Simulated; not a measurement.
# C: single-point calculation

C (2 atoms in the cell), computed with DFT, PBEsol, plane waves, PAW, no spin polarisation.

The structure derives from an entry of the Crystallography Open Database. Figures and captions count atoms from 1; the log counts them from 0 in places.

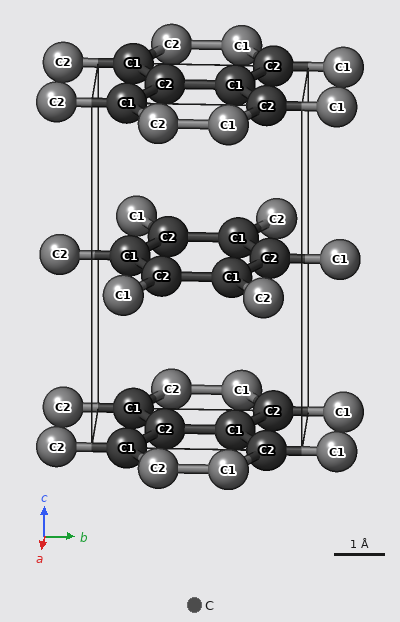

The structure as given in the input (ball-and-stick view of the cell 4 times as large as that of the calculation, set on its symmetry axes, seen at an oblique angle; neighbours outside the cell are drawn fainter; atoms are numbered from 1 in the order of the input). An atom can appear more than once, as a periodic image. Near neighbours in the periodic cell (some may lie outside the picture): C has 3 C at 1.42 Å.

Input
```yaml
crystal:
  lattice:
    - [0.0, 2.1294003954, 3.6913221432]
    - [1.2294262097, 0.0, 3.6913221432]
    - [1.2294262097, 2.1294003954, 0.0]
  atoms:
    - { symbol: C, position: [0.1666962522, 0.8333037478, 0.1666962522] }
    - { symbol: C, position: [0.8333037478, 0.1666962522, 0.8333037478] }
basis:
  ecutwfc: 420
kpoints:
  mp_grid: { grid: [14, 14, 14] }
hamiltonian:
  xc: pbesol
scf:
  occupations: { method: gaussian, width: 0.02 }
  convergence: { dr2_threshold: 1.0e-05 }
output:
  forces: true
  eigenvalues: true
  stress: true
```

Machine: 2 threads of Intel Xeon (Granite Rapids), 32 GiB of memory available, shared host.

Run as:
```bash
dft run input.yaml --threads 2 --pin off --max-ram 5120MiB --backend cpu --events-out ev --progress --plain --runs-dir out
```

Log
```
Warning: scf.convergence.dr2_threshold = 1e-5 eV is looser than this run's default, which is 1e-7 eV or tighter. The error in the forces grows as the threshold's square root, so leave the key out unless less accurate forces are enough
Warning: output.stress: scf.convergence.dr2_threshold = 1e-5 eV is looser than the 2e-10 eV advised for a printed stress (1e-10 eV for each atom of the cell: 2). What an SCF threshold leaves in a stress goes as its square root, and in the free energy as the threshold itself, and one threshold admits the most on a small cell: of the crystals measured, under no hybrid functional and no lock of the moments, on runs that ended without the residual-converged pass, on stresses that held no estimate of that error, the worst erred by over 100 MPa in a component at 1e-7 eV an atom and by under 5 at 1e-10. Set scf.convergence.dr2_threshold to 2e-10 eV or tighter. The threshold is an SCF's pass mark: one that does not reach it within its budget of iterations ends unconverged, or closes short of it on a stop that the run arms, and scf.convergence.dr2_threshold's page says what that costs each kind of run
Engine: dft, x86_64-unknown-linux-gnu
Pseudopotentials: kind: paw
Pseudopotential: C, paw, valence charge 4, recommended cutoff 420 eV (normal), C.paw
Functional definition: PBEsol
  exchange = pbesol_x
  correlation = pbesol_c
Crystal: 2 atoms, lattice volume = 19.327 Å³
Basis set: ecut = 420 eV, 367 PW (Γ), exchange–correlation on 60×54×36 points (8 copies of the dense FFT grid, shifted against one another)
Bands: 8, of which v1, the nominal top of the filled ones, is band 4 counted from 1 (3 counted from 0)
Symmetry: 8 space group operations
Space group: Fmmm (ITA 69), of the structure as read, at distance tolerance 2.7e-5 Å
k-points: 428 of 2744
Non-local potential: C, projectors of the file, l = 0: 2, l = 1: 2, l = 2: 1
PAW form: soft (Blöchl's): semilocal exchange-correlation on the pseudo side does not see the compensation charge
PAW frozen core: C, regenerated for the run's functional, and the local potential with it (the file was generated under x = pbe(κ = 0.804, μ = 0.2195149727645171), c = pbe(β = 0.06672455060314922))
PAW one-centre angular grid: C, 110 points (default); XC on 64 Gauss nodes
Initial density: superposition of atomic densities (neutral atoms: chi_scale 0, normalization atom), corrected by the library's trained network
Initial wavefunctions: pseudopotential atomic-orbital guess
Functional: x = pbesol(κ = 0.804, μ = 0.12345679012345678), c = pbesol(β = 0.046)
SCF iter   1: F=—  HF=-493.381196 eV  |F-HF|=—  |Δ(HF+E_count)|=         —  Δρ=3.62e-3  dr2=1.31e-3  ethr=1.77e-3  ⟨swp⟩=4.8  Hψ=23087  notcnv=0
preconditioner: auto → none  [insulator: Δε(μ)=0.710 eV  Ē_g=18.139 eV  σ=0.020 eV  W_gap=1.00  n_scr=2 (ndim 8)  ℏωp=23.9 eV  f_vac=0.093  D(μ)=0.00/eV (n_scr^D=0)  ε∞_Penn≈2.7]
SCF iter   2: F=—  HF=-493.381497 eV  |F-HF|=—  |Δ(HF+E_count)|=   3.02e-4  Δρ=1.70e-3  dr2=2.68e-4  ethr=1.64e-5  ⟨swp⟩=3.0  Hψ=9848  notcnv=0
iter 3 did not close the SCF: its close was put off for the readings that it lacked (scf_convergence_deferred on its scf_iter line)
SCF iter   3: F=-493.381532 eV  HF=-493.381534 eV  |F-HF|=2.62e-6  |Δ(HF+E_count)|=   3.71e-5  Δρ=1.91e-4  dr2=6.25e-6  ethr=3.35e-6  ⟨swp⟩=2.8  Hψ=6056  notcnv=0
iter 4 did not close the SCF: its close was put off for the readings that it lacked (scf_convergence_deferred on its scf_iter line)
SCF iter   4: F=-493.381533 eV  HF=-493.381533 eV  |F-HF|=2.34e-7  |Δ(HF+E_count)|=   1.49e-6  Δρ=7.17e-5  dr2=5.29e-7  ethr=7.81e-8  ⟨swp⟩=2.3  Hψ=5066  notcnv=0
iter 5 did not close the SCF: its close was put off for the readings that it lacked (scf_convergence_deferred on its scf_iter line)
SCF iter   5: F=-493.381533 eV  HF=-493.381533 eV  |F-HF|=9.74e-10  |Δ(HF+E_count)|=   3.44e-7  Δρ=1.13e-5  dr2=1.40e-8  ethr=6.61e-9  ⟨swp⟩=2.4  Hψ=5060  notcnv=0
SCF iter   6: F=-493.381533 eV  HF=-493.381533 eV  |F-HF|=7.56e-10  |Δ(HF+E_count)|=   4.46e-9  Δρ=3.56e-6  dr2=1.35e-9  ethr=1.75e-10  ⟨swp⟩=1.0  Hψ=10380  notcnv=0
SCF 1 converged in 6 iterations: F = -493.381533 eV  dr2 = 1.35e-9
  greatest PAW one-centre occupation: 0.672 electrons in one spin orbital (limit 2), on the C atom at site 1 (counted from 0), in its partial waves of l = 0
```

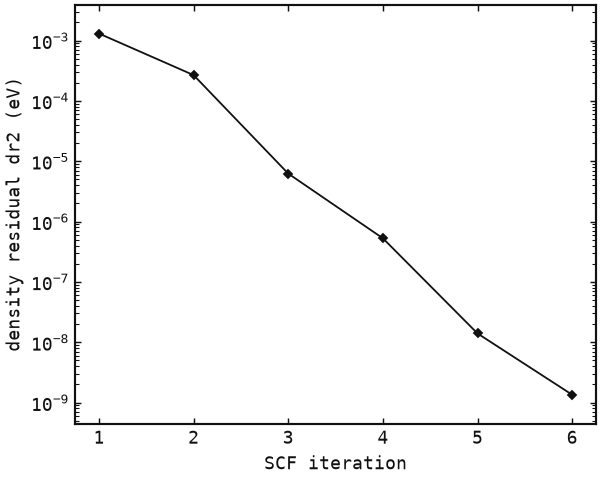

Convergence of the self-consistent field: density residual dr2 against the SCF iteration. The residual falls at every step.

```
SCF converged after 6 iterations
Free energy (F): -493.381533 eV
Harris-Foulkes:  -493.381533 eV  (|F-HF|=7.56e-10)
Internal energy: -493.381533 eV  (E = F + TS)
E sigma→0 (E₀):  -493.381533 eV
Fermi energy:    6.081769 eV
--- Per-component energies (eV) ---
  E_band       = -25.601934
  E_kinetic    = 181.622188
  E_local      = -359.385345  (includes V_loc(G=0)·N_el)
  E_nonlocal   = 54.837048
  E_hartree    = 114.747837
  E_xc         = -95.163227
  E_vxc        = -118.266624  (∫ρ·V_xc dr)
  E_paw        = -190.962634  (= ΣΔE_a)
  E_vpaw       = -13.904323  (= ΣTr[D̂ρ^β])
  E_aug_tail   = 0.000017  (compensation charges beyond the density's cutoff)
  E_ewald      = -199.119618
  E_core_change = 0.042201  (= ΣΔE_core)
  E_smearing   = -0.000000  (= −TS)
  E_closure    = 0.000000  (closes the sum)
  Σ components = -493.381533   (vs F -493.381533, Δ=0.00e0)
--- Forces (eV/Å), atoms counted from 1 ---
  atom   1  C      0.00000000     0.00012794     0.00000000
  atom   2  C      0.00000000    -0.00012794     0.00000000
  max |Σ_I F_I| component: 0.00e0 eV/Å
--- Stress (GPa, compression-positive) ---
       -0.009125       0.000000       0.000000
        0.000000      -0.007632       0.000000
        0.000000       0.000000       0.033163
  P = ⅓ Tr σ = 0.0055 GPa (0.055 kbar)
--- Band table (eV; the first three rows and the last of 428) ---
  k-point 0: bands = ["-13.6596", "-1.1259", "2.9600", "2.9617", "9.3820", "14.3042", "14.3428", "17.4638"]
  k-point 1: bands = ["-13.5361", "-1.0015", "2.4772", "2.7025", "9.5807", "14.3879", "14.8359", "17.0276"]
  k-point 2: bands = ["-13.1672", "-0.6291", "1.2078", "2.0635", "10.1733", "14.3906", "15.8271", "16.2523"]
  k-point 427: bands = ["-13.5185", "-2.3268", "2.9491", "2.9642", "14.2855", "14.2999", "14.3200", "17.5283"]
```

Key numbers

- outcome: converged
- space group (tolerance 0.01 Å): Fmmm (69)
- electrons treated: 8
- free energy: −493.3815 eV
- Fermi energy: 6.082 eV
- gap on the k-point mesh: 0.71 eV
- pressure: 0.01 GPa
- largest force (length of the vector): under 0.001 eV/Å
- wall time: 1.6 s (CPU time 2.9 s)
- peak memory: 0.39 GiB

Remarks

Settings chosen away from the usual ones: scf.convergence.dr2_threshold set to 1e-05. These settings are looser than, or depart from, a standard set-up, so the numbers are not reference values for this system. The program warns: the SCF threshold is loose for the printed forces; the SCF threshold is looser than advised for the printed stress. So coarse a mesh can miss the band edges, so the true gap of this method can be much smaller, or zero.
